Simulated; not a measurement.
# Settings and their price: generalised stacking fault on (110) of BePd (80 atoms)

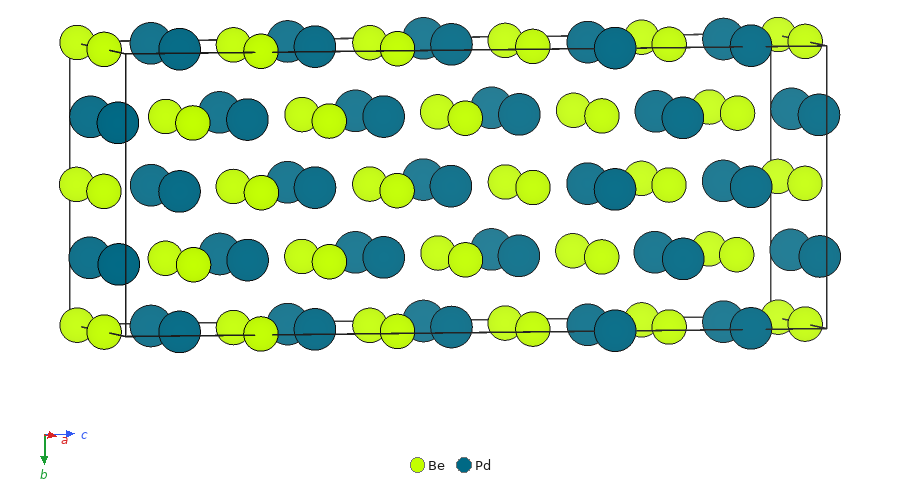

The cell (beryllium green, palladium blue). Some periodic images of atoms are drawn too.

The cell holds 80 atoms: 40 Be and 40 Pd. Its edges and angles: a = 5.626 Å, b = 7.956 Å, c = 20.002 Å, α = 90.0°, β = 83.9°, γ = 90.0°. It derives from BePd (CsCl-type). CsCl-type BePd (a = 2.813 Å), cell with z along [110], 2 x 2 x 5 periods; the third cell vector is tilted by 0.750 of [001] and lengthened by 0 Å, so the cell holds one fault; displaced by a Gaussian of 0.01 Å.

Geometry: as built.

Reference run: Kohn-Sham DFT, PBE, PAW (set soft_2), plane waves, cutoff 420 eV, k-mesh 4×3×1, methfessel-paxton smearing of 0.15 eV.

```
r.m.s. force component                           : 0.3073 eV/Å
pressure                                         : 4.203 GPa
spacing of highest filled and lowest empty level : 0.0064 eV
SCF cycles                                       : 9
time                                             : 2.7 min on 4 threads of Intel Xeon Platinum 8259CL at 2.50GHz (Skylake/Cascade Lake), shared host
```

**Question.** The same geometry is run again with each of these changes. How far do the results move, and how long does each run take?
- support functions low
- functional RPBE
- Γ point alone
- cutoff 350 eV
- cutoff 200 eV

Each row is set against the plane-wave reference (Kohn-Sham DFT, PBE, PAW (set soft_2), plane waves; r.m.s. force component 0.307 eV/Å). Energies are set beside the reference only for runs with its functional, potentials and electron count. The program adds a Pulay correction for the finite basis to its stress, so pressure follows the cutoff otherwise than in a code without one. Times are for 4 threads of Intel Xeon Platinum 8259CL at 2.50GHz (Skylake/Cascade Lake), shared host. The reference's time includes the DOS, ELF and grids, which some other runs skip.

| run | Δ force, r.m.s. (meV/Å) | share of r.m.s. force (%) | Δ energy (meV/atom) | Δ pressure (GPa) | cycles | time | host memory (GiB) |
| --- | --- | --- | --- | --- | --- | --- | --- |
| reference | - | - | - | - | 9 | 2.7 min | 4.9 |
| support functions low | 0.625 | 0.203 | -1.60 | 0.0228 | 14 | 3.8 min | 2.9 |
| functional RPBE | 6.70 | 2.18 | - | 3.83 | 8 | 2.4 min | 4.9 |
| Γ point alone | 178 | 58.0 | 287 | 2.81 | 9 | 12 s | 1.5 |
| cutoff 350 eV | 0.805 | 0.262 | 5.79 | -0.043 | 9 | 1.9 min | 5.0 |
| cutoff 200 eV | 98.0 | 31.9 | 6107 | -0.248 | 10 | 68 s | 3.6 |

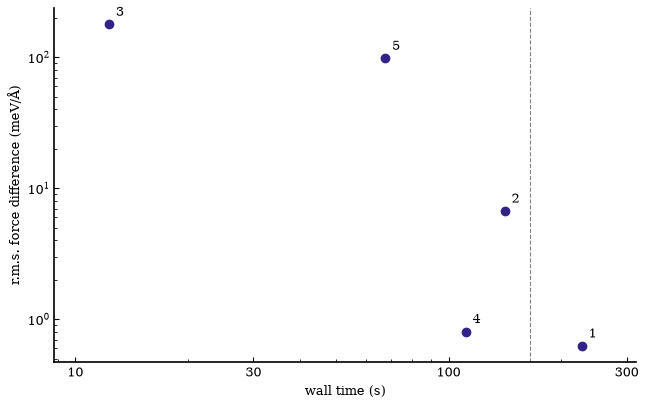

Force difference from the reference against wall time; the dashed line marks the reference's time. Points: 1 support functions low; 2 functional RPBE; 3 Γ point alone; 4 cutoff 350 eV; 5 cutoff 200 eV.

The change to functional RPBE moves the forces by 6.7 meV/Å r.m.s. (2.2 %). Among numerical settings the force difference runs from 0.62 meV/Å (support functions low) to 178 meV/Å (Γ point alone). At 80 atoms the run with support functions low takes roughly 1.4 times the time of plane waves (whose run also made extra analyses, so the like-for-like ratio is larger), in 14 SCF cycles against 9. Differences between support functions and plane waves include what basis error the plane-wave run still has. The cell is under 6 Å thick along one periodic direction, so every atom has periodic images of itself close by, which move with it and show among its neighbours and in g(r).

[Logs are printed without paths, hosts, clocks, repeated set-up lines and the standing remarks that a program may print on its own settings, such as how far it seeks lower states.]

[Hosts, paths, dates, database ids (printed as entryN), source tags and the programs' standing remarks are cut or masked in the printed files.]
